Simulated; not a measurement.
# Band extrema and thermoelectric coefficients of MgI2

How do electrons and holes move in MgI2? Find the band edges, their curvature and the transport coefficients against doping.

Program: an electronic-structure code. Level of theory: DFT LDA, scalar-relativistic, plane waves, PAW; PAW set soft_1. Results are calculated unless marked as measured.

The database entry behind the starting cell has ideal inner coordinates that were not refined, so it need not match the best structure at ambient conditions.

### 1. Set-up

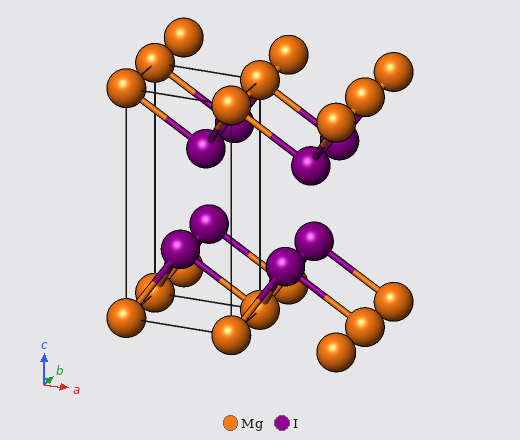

Start, viewed slightly off an axis; magnesium orange, iodine purple. 2×2×1 cells are drawn. Bonds to atoms that aren't drawn are left out. Some periodic images of atoms are drawn too.

### 2. A first look on a coarse mesh

A coarse mesh with broad smearing shows cheaply whether there is a gap and how far the cell is from rest. The later settings follow from it.

input.yaml reads:

```yaml
crystal:
  lattice:
    - [4.14, 0.0, 0.0]
    - [-2.07, 3.585345, 0.0]
    - [0.0, 0.0, 6.88]
  atoms:
    - { symbol: Mg, position: [0.0, 0.0, 0.0] }
    - { symbol: I, position: [0.333333, 0.666667, 0.25] }
    - { symbol: I, position: [0.666667, 0.333333, 0.75] }
kpoints:
  mp_grid: { grid: [6, 6, 4] }
hamiltonian:
  xc: lda
  pseudopotentials: { kind: paw, paw: { folder: soft_1 }, xc_functional: pbe }
scf:
  occupations: { method: gaussian, width: 0.05 }
output:
  forces: true
  stress: true
  eigenvalues: true
```

Command:

```
$ dft run input.yaml --threads 4 --pin off --max-ram 10240MiB --backend cpu --events-out ev --progress --plain --runs-dir out
```

Numbers of over 12 decimals in the logs are rounded to 6 here.

The log of the run:

```text
Warning: the atoms were moved onto the symmetric positions of the space group found under crystal.symmetry.tolerance 1.0e-5 (fractional; no operation is sought that the atoms, as they stand in a round, miss by more than twice it, and no atom is moved by as much as it), and the run uses the moved positions. Before a round's move an operation carried an atom to 4.14e-6 Å from where it should land, the largest such dist [...]
Engine: dft, aarch64-unknown-linux-gnu
Pseudopotentials: kind: paw
Pseudopotential: Mg, paw, valence charge 10, recommended cutoff 420 eV (normal), soft_1/Mg.paw
Pseudopotential: I, paw, valence charge 17, recommended cutoff 420 eV (normal), soft_1/I.paw
Functional definition: SPW92
  exchange = slater_x
  correlation = pw_c
Crystal: 3 atoms, lattice volume = 102.122 Å³
Basis set: ecut = 420 eV, 1979 PW (Γ)
Bands: 27, of which v1, the nominal top of the filled ones, is band 22 counted from 1 (21 counted from 0)
Symmetry: 12 space group operations
Space group: P-3m1 (ITA 164), of the structure as read, at distance tolerance 4.7e-5 Å
k-points: 24 of 144
Non-local potential: Mg, projectors of the file, l = 0: 3, l = 1: 2, l = 2: 1
Non-local potential: I, projectors of the file, l = 0: 2, l = 1: 2, l = 2: 2, l = 3: 1
PAW form: soft (Blöchl's): semilocal exchange-correlation on the pseudo side does not see the compensation charge
PAW frozen core: Mg, regenerated for the run's functional, and the local potential with it (the file was generated under x = pbe(κ = 0.804, μ = 0.219515), c = pbe(β = 0.066725))
PAW frozen core: I, regenerated for the run's functional, and the local potential with it (the file was generated under x = pbe(κ = 0.804, μ = 0.219515), c = pbe(β = 0.066725))
PAW one-centre angular grid: Mg, 110 points (default); XC on 64 Gauss nodes
PAW one-centre angular grid: I, 590 points (default); XC on 64 Gauss nodes
Initial density: superposition of atomic densities (chi_scale 0.1, normalization cell, long waves kept (reshape's long-wave potential 0.17 eV rms))
Initial wavefunctions: pseudopotential atomic-orbital guess
Functional: x = slater, c = lda
SCF iter   1: F=—  HF=-16617.740611 eV  |F-HF|=—  |Δ(HF+E_count)|=         —  Δρ=3.93e-2  dr2=4.05e0  ethr=3.10e-3  ⟨swp⟩=8.6  Hψ=3758  notcnv=0
preconditioner: auto → Resta (q_TF=auto, 2.371 Å⁻¹)  ε∞=3.3  [insulator: Δε(μ)=2.443 eV  Ē_g=9.604 eV  σ=0.050 eV  W_gap=1.00  n_scr=22 (ndim 8)  ℏωp=14.7 eV  f_vac=0.053  D(μ)=0.00/eV (n_scr^D=0)  ε∞_Penn≈3.3]
SCF iter   2: F=—  HF=-16616.718287 eV  |F-HF|=—  |Δ(HF+E_count)|=    1.02e0  Δρ=1.56e-2  dr2=3.21e-1  ethr=3.10e-3  ⟨swp⟩=3.8  Hψ=1578  notcnv=0  defer=24
SCF iter   3: F=—  HF=-16616.654697 eV  |F-HF|=—  |Δ(HF+E_count)|=   6.36e-2  Δρ=5.47e-3  dr2=2.82e-2  ethr=7.30e-4  ⟨swp⟩=3.4  Hψ=933  notcnv=0
automatic band count: iteration 3 solves 26 bands in place of 27: the levels show a gap, and the empty bands left out lie too high to hold charge; the band table lists the bands solved (type scf.n_extra_bands for more)
SCF iter   4: F=—  HF=-16616.651937 eV  |F-HF|=—  |Δ(HF+E_count)|=   2.76e-3  Δρ=6.94e-4  dr2=5.86e-4  ethr=6.40e-5  ⟨swp⟩=2.2  Hψ=1255  notcnv=0
SCF iter   5: F=—  HF=-16616.651951 eV  |F-HF|=—  |Δ(HF+E_count)|=   1.39e-5  Δρ=1.44e-4  dr2=1.98e-5  ethr=1.33e-6  ⟨swp⟩=2.0  Hψ=816  notcnv=0
SCF iter   6: F=—  HF=-16616.651956 eV  |F-HF|=—  |Δ(HF+E_count)|=   5.72e-6  Δρ=3.56e-5  dr2=2.16e-6  ethr=4.51e-8  ⟨swp⟩=2.0  Hψ=1128  notcnv=0
SCF iter   7: F=—  HF=-16616.651957 eV  |F-HF|=—  |Δ(HF+E_count)|=   7.52e-7  Δρ=7.52e-6  dr2=1.02e-7  ethr=4.92e-9  ⟨swp⟩=2.0  Hψ=1128  notcnv=0
SCF iter   8: F=-16616.651957 eV  HF=-16616.651957 eV  |F-HF|=5.30e-9  |Δ(HF+E_count)|=   1.00e-7  Δρ=3.02e-6  dr2=1.12e-8  ethr=2.27e-10  ⟨swp⟩=7.2  Hψ=2761  notcnv=0
SCF 1 converged in 8 iterations: F = -16616.651957 eV  dr2 = 1.12e-8
  greatest PAW one-centre occupation: 1.000 electrons in one spin orbital (limit 2), on the Mg atom at site 0 (counted from 0), in its partial waves of l = 0
SCF converged after 8 iterations
Free energy (F): -16616.651957 eV
Harris-Foulkes:  -16616.651957 eV  (|F-HF|=5.30e-9)
Internal energy: -16616.651957 eV  (E = F + TS)
E sigma→0 (E₀):  -16616.651957 eV
Fermi energy:    6.430876 eV
--- Per-component energies (eV) ---
  E_band       = -1128.142919
  E_kinetic    = 390.397925
  E_local      = -6197.072252  (includes V_loc(G=0)·N_el)
  E_nonlocal   = 439.368230
  E_hartree    = 2603.782106
  E_xc         = -241.256339
  E_vxc        = -256.731800  (∫ρ·V_xc dr)
  E_paw        = -9536.326608  (= ΣΔE_a)
  E_vpaw       = -711.663143  (= ΣTr[D̂ρ^β])
  E_aug_tail   = -0.005041  (compensation charges beyond the density's cutoff)
  E_ewald      = -4077.252840
  E_core_change = 1.712860  (= ΣΔE_core)
  E_smearing   = -0.000000  (= −TS)
  E_closure    = 0.000000  (closes the sum)
  Σ components = -16616.651957   (vs F -16616.651957, Δ=0.00e0)
--- Forces (eV/Å), atoms counted from 1 ---
  atom   1  Mg     0.00000000    -0.00000000     0.00000000
  atom   2  I     -0.00000000     0.00000000    -0.37461605
  atom   3  I      0.00000000    -0.00000000     0.37461605
  max |Σ_I F_I| component: 1.39e-17 eV/Å
--- Stress (GPa, compression-positive) ---
       -1.800267       0.000000      -0.000000
        0.000000      -1.800267      -0.000000
       -0.000000      -0.000000      -2.382507
  P = ⅓ Tr σ = -1.9943 GPa (-19.943 kbar)
--- Band table (eV; the first three rows and the last of 24) ---
  k-point 0: bands = [... 18 lower, 4.4021, 4.7450, 4.7673, 4.7673, 8.1338, 9.4617, 11.4901, 11.4901]
  k-point 1: bands = [... 18 lower, 4.4486, 4.4486, 4.7189, 4.7189, 8.7319, 9.5059, 11.3815, 11.3815]
  k-point 2: bands = [... 18 lower, 4.5266, 4.5266, 4.6390, 4.6390, 9.2756, 9.5109, 11.2913, 11.2913]
  k-point 23: bands = [... 18 lower, 2.0076, 2.4981, 4.2125, 4.2125, 9.3300, 10.2274, 10.2274, 11.7816]
```

Elapsed: 0.87 s, on 4 threads of Arm Neoverse V2, shared host; peak memory 0.36 GiB; 2.9 s of CPU time.

Numbers from this step:

| Item | Value |
| --- | --- |
| free energy | -16616.6520 eV |
| pressure | -1.994 GPa |
| energy per atom | -5538.8840 eV |
| volume per atom | 34.04 Å³/atom |
| VBM k | 0, 0, 0 |
| CBM k | 0, -0.5, -0.5 |
| gap on the ground-state mesh | 3.327 eV |
| direct gap on the ground-state mesh | 3.366 eV |

Force by atom:

```
atom  x (eV/Å)  y (eV/Å)  z (eV/Å)   size
 Mg1     0.000     0.000     0.000  0.000
  I2     0.000     0.000    -0.375  0.375
  I3     0.000     0.000     0.375  0.375
```

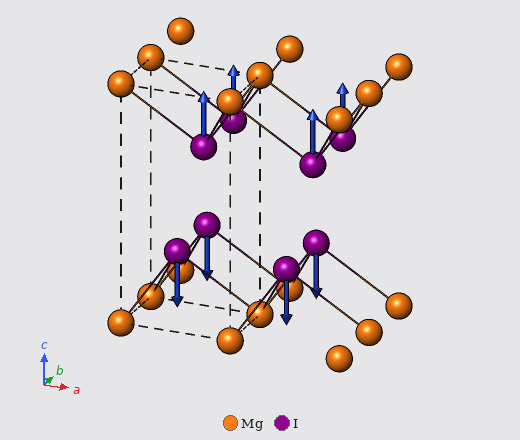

Force as arrows, the longest 0.375 eV/Å. Bonds to atoms that aren't drawn are left out. 2×2×1 cells are drawn. Some periodic images of atoms are drawn too.

The cell starts stretched (-2.0 GPa), and the mesh shows a gap of 3.33 eV.

### 3. The cell as tabulated

The cell keeps its given size, so that the results do not carry the functional's error in volume. The ions relax in it.

input.yaml, the sections that differ from step 2:

```yaml
scf:
  occupations: { method: gaussian, width: 0.02 }
output:
  forces: true
  stress: true
  eigenvalues: true
  populations: true
  write_density: true
  write_potential: true
  elf: true
  volumetric_format: npy
relax:
  adjacent_minimum: "off"
  f_tol: 0.001
  max_steps: 60
# crystal, kpoints, hamiltonian: as in step 2
```

The log of the run:

```text
[...]
Warning: output.stress: scf.convergence.dr2_threshold = 1e-9 eV (the default of a walk held to its f_tol) is looser than the 3e-10 eV advised for a printed stress (1e-10 eV for each atom of the cell: 3). What an SCF threshold leaves in a stress goes as its square root, and in the free energy as the threshold itself, and one threshold admits the most on a small cell: [figures from the program's tests cut] Every solve  [...]
[...]
Crystal: 3 atoms, lattice volume = 102.122 Å³
Basis set: ecut = 420 eV, 1979 PW (Γ)
Bands: 27, of which v1, the nominal top of the filled ones, is band 22 counted from 1 (21 counted from 0)
Symmetry: 12 space group operations
[...]
k-points: 24 of 144
[...]
SCF iter   1: F=—  HF=-16617.740609 eV  |F-HF|=—  |Δ(HF+E_count)|=         —  Δρ=3.93e-2  dr2=4.05e0  ethr=3.10e-3  ⟨swp⟩=8.8  Hψ=3796  notcnv=0
[...]
SCF iter   8: F=-16616.651957 eV  HF=-16616.651957 eV  |F-HF|=5.29e-9  |Δ(HF+E_count)|=   1.00e-7  Δρ=3.02e-6  dr2=1.11e-8  ethr=2.27e-10  ⟨swp⟩=17.6  Hψ=4861  notcnv=0
SCF 1 converged in 8 iterations: F = -16616.651957 eV  dr2 = 1.11e-8
[...]
relax step   1: F+E_penalty+E_count = -16616.65195727 eV  Δ(F+E_penalty+E_count) = +0.000e0 eV  max|allowed force component| = 3.746e-1 eV/Å  Δτ_max = 0.0000 Å  (8 SCF iters, dr2 threshold 1.00e-7 eV, accepted)
[...]
iter 1 solved again at ethr=4.99e-5 eV; its pass at ethr=3.10e-3 eV (dr2=2.20e-2 eV) is discarded
[...]
SCF iter   5: F=-16616.670099 eV  HF=-16616.670099 eV  |F-HF|=3.05e-8  |Δ(HF+E_count)|=   1.52e-6  Δρ=1.48e-5  dr2=2.06e-7  ethr=1.99e-8  ⟨swp⟩=18.4  Hψ=6047  notcnv=0
SCF 2 converged in 5 iterations: F = -16616.670099 eV  dr2 = 2.06e-7
relax step   2: F+E_penalty+E_count = -16616.67009902 eV  Δ(F+E_penalty+E_count) = -1.814e-2 eV  max|allowed force component| = 2.437e-1 eV/Å  Δτ_max = 0.1230 Å  (5 SCF iters, dr2 threshold 8.77e-6 eV, accepted)
SCF iter   1: F=—  HF=-16616.681945 eV  |F-HF|=—  |Δ(HF+E_count)|=         —  Δρ=1.68e-3  dr2=3.10e-3  ethr=6.26e-5  ⟨swp⟩=6.8  Hψ=2033  notcnv=0  defer=24
[...]
SCF iter   4: F=-16616.681124 eV  HF=-16616.681124 eV  |F-HF|=1.05e-7  |Δ(HF+E_count)|=   9.34e-6  Δρ=5.06e-5  dr2=2.68e-6  ethr=8.44e-9  ⟨swp⟩=17.2  Hψ=5718  notcnv=0
SCF 3 converged in 4 iterations: F = -16616.681124 eV  dr2 = 2.68e-6
relax step   3: F+E_penalty+E_count = -16616.68112437 eV  Δ(F+E_penalty+E_count) = -1.103e-2 eV  max|allowed force component| = 2.220e-2 eV/Å  Δτ_max = 0.0505 Å  (4 SCF iters, dr2 threshold 3.71e-6 eV, accepted)
[...]
relax step   4: F+E_penalty+E_count = -16616.68122115 eV  Δ(F+E_penalty+E_count) = -9.677e-5 eV  max|allowed force component| = 1.064e-3 eV/Å  Δτ_max = 0.0041 Å  (4 SCF iters, dr2 threshold 3.08e-8 eV, accepted)
[...]
relax step   5: F+E_penalty+E_count = -16616.68122115 eV  Δ(F+E_penalty+E_count) = -3.565e-10 eV  max|allowed force component| = 1.068e-3 eV/Å  Δτ_max = 0.0000 Å  (3 SCF iters, accepted)
SCF iter   1: F=—  HF=-16616.681221 eV  |F-HF|=—  |Δ(HF+E_count)|=         —  Δρ=7.30e-6  dr2=5.75e-8  ethr=1.28e-9  ⟨swp⟩=3.2  Hψ=1368  notcnv=0
[...]
SCF iter   3: F=-16616.681221 eV  HF=-16616.681221 eV  |F-HF|=3.06e-10  |Δ(HF+E_count)|=   3.42e-9  Δρ=7.34e-7  dr2=9.29e-10  ethr=2.27e-12  ⟨swp⟩=9.9  Hψ=4060  notcnv=0
SCF 6 converged in 3 iterations: F = -16616.681221 eV  dr2 = 9.29e-10
relax step   6: F+E_penalty+E_count = -16616.68122137 eV  Δ(F+E_penalty+E_count) = -2.218e-7 eV  max|allowed force component| = 4.092e-5 eV/Å  Δτ_max = 0.0002 Å  (3 SCF iters, accepted)
SCF converged after 3 iterations
Free energy (F): -16616.681221 eV
[...]
Internal energy: -16616.681221 eV  (E = F + TS)
E sigma→0 (E₀):  -16616.681221 eV
Fermi energy:    6.455979 eV
[...]
--- Forces (eV/Å), atoms counted from 1 ---
  atom   1  Mg    -0.00000000     0.00000000     0.00000000
  atom   2  I     -0.00000000     0.00000000     0.00004092
  atom   3  I      0.00000000    -0.00000000    -0.00004092
  max |Σ_I F_I| component: 4.63e-18 eV/Å
--- Stress (GPa, compression-positive) ---
       -1.048967       0.000000      -0.000000
        0.000000      -1.048967      -0.000000
       -0.000000      -0.000000      -0.617161
  P = ⅓ Tr σ = -0.9050 GPa (-9.050 kbar)
--- Band table (eV; the first three rows and the last of 24) ---
  k-point 0: bands = [... 18 lower, 4.2774, 4.6685, 4.6685, 4.7545, 8.2629, 9.3610, 11.3666, 11.3666, ... 1 higher]
  k-point 1: bands = [... 18 lower, 4.3155, 4.3155, 4.6288, 4.6288, 8.7939, 9.4096, 11.2739, 11.2739, ... 1 higher]
  k-point 2: bands = [... 18 lower, 4.3673, 4.3673, 4.5753, 4.5753, 9.2527, 9.4409, 11.1947, 11.1947, ... 1 higher]
  k-point 23: bands = [... 18 lower, 1.9068, 2.4971, 4.1922, 4.1922, 9.5308, 10.4573, 10.4573, 11.9445, ... 1 higher]
--- Relaxed structure (6 steps of the walk, 6 accepted, 0 SCFs on fresh bases) ---
  F+E_penalty+E_count = -16616.68122137 eV   max|allowed force component| = 4.092e-5 eV/Å
  atoms:
    - { symbol: Mg, position: [0, 0, -3.3618672015054393e-19] }
    - { symbol: I, position: [0.333333, 0.666667, 0.238828] }
    - { symbol: I, position: [0.666667, 0.333333, 0.761172] }
--- Löwdin populations: 3 sites ---
  site symbol       q [e]
     0     Mg      8.6584
     1      I     17.5565
     2      I     17.5565
  spilling = 0.005198 (of n_electrons = 44.000000)
```

Wall time 4.4 s (4 threads); peak memory 0.4 GiB.

The steps of the relaxation:

```
step  energy less that of the first step (eV)  largest force component (eV/Å)
   1                                   0.0000                          0.3746
   2                                  -0.0181                          0.2437
   3                                  -0.0292                          0.0222
   4                                  -0.0293                          0.0011
   5                                  -0.0293                          0.0011
   6                                  -0.0293                          0.0000
```

The run keeps the 12 symmetry operations that it works with, so distortions that break them were not tested.

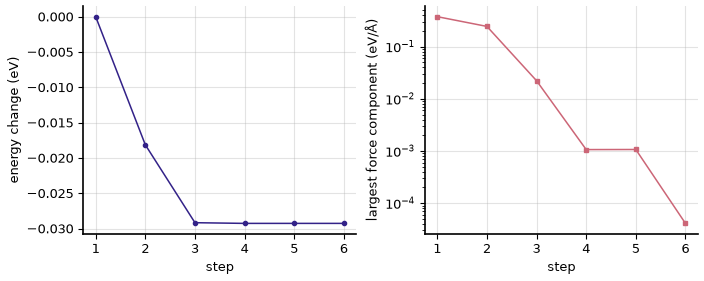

Energy and largest force along the relaxation.

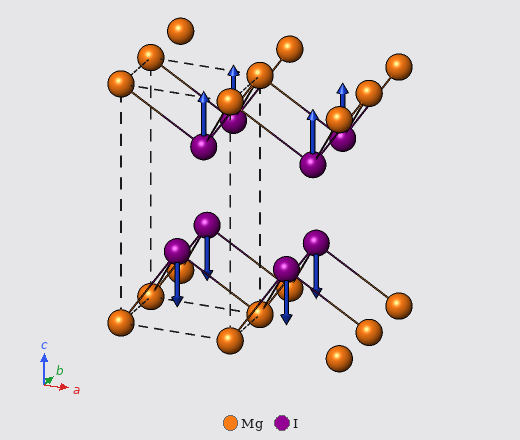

Displacements in the relaxation, exaggerated; the longest in the cell stands for 0.08 Å. Bonds to atoms that aren't drawn are left out. 2×2×1 cells are drawn. Some periodic images of atoms are drawn too.

The atoms that moved most (Å):

```
atom     dx     dy      dz  length
  I2  0.000  0.000  -0.077   0.077
  I3  0.000  0.000   0.077   0.077
```

Final coordinates:

```
Mg I
1.0
     4.14000    0.00000    0.00000
    -2.07000    3.58535    0.00000
     0.00000    0.00000    6.88000
Mg I
1 2
Direct
  0.00000 0.00000 0.00000
  0.33333 0.66667 0.23883
  0.66667 0.33333 0.76117
```

This step gave:

| Quantity | Value |
| --- | --- |
| free energy | -16616.6812 eV |
| pressure | -0.9050 GPa |
| energy per atom | -5538.8937 eV |
| CBM k | 0, -0.5, 0.25 |
| gap on the ground-state mesh | 3.403 eV |
| direct gap on the ground-state mesh | 3.508 eV |

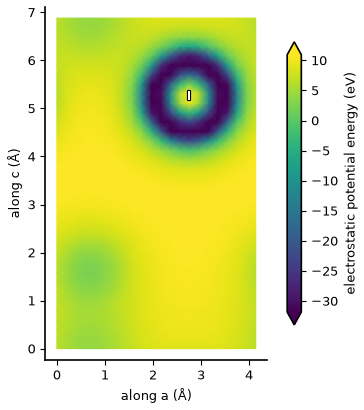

Electrostatic potential energy in the ac plane at fractional y = 0.333, with atoms of I within 0.2 Å of it. With pseudopotentials it is smooth inside the atoms' cores, unlike the true potential.

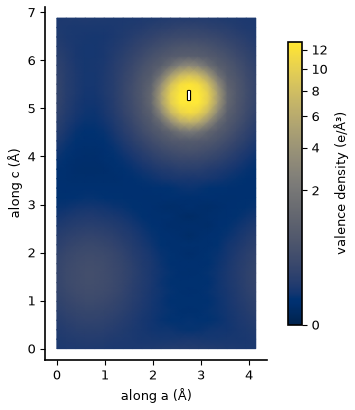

Valence density in the ac plane at fractional y = 0.333, with atoms of I within 0.2 Å of it. It is the smooth field of the valence electrons, not physical close to the nuclei. The colour scale is stretched toward low values.

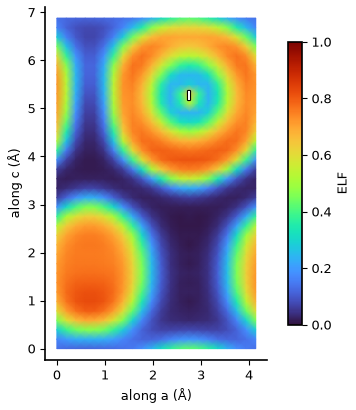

ELF in the ac plane at fractional y = 0.333, with atoms of I within 0.2 Å of it. It is the smooth field of the valence electrons, not physical close to the nuclei.

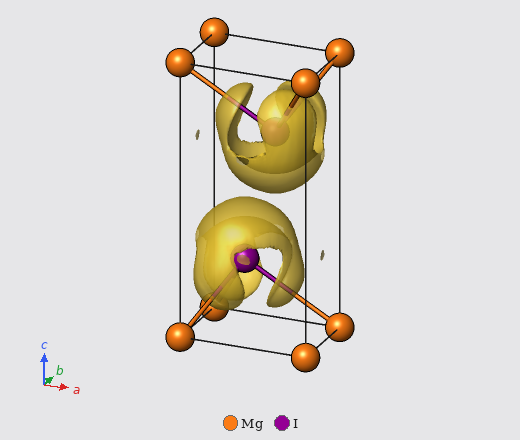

Surface of ELF = 0.74. Bonds to atoms that aren't drawn are left out.

The relaxation ends 9.8 meV an atom lower, with a largest force component of 4.1e-5 eV/Å.

(Continued in part 2 of 3.)

[Launcher and loader lines and one remark on files are left out of these logs.]

[Logs are printed without paths, hosts, clocks, repeated set-up lines and the standing remarks that a program may print on its own settings, such as how far it seeks lower states.]

[Hosts, paths, dates, database ids (printed as entryN), source tags and the programs' standing remarks are cut or masked in the printed files.]
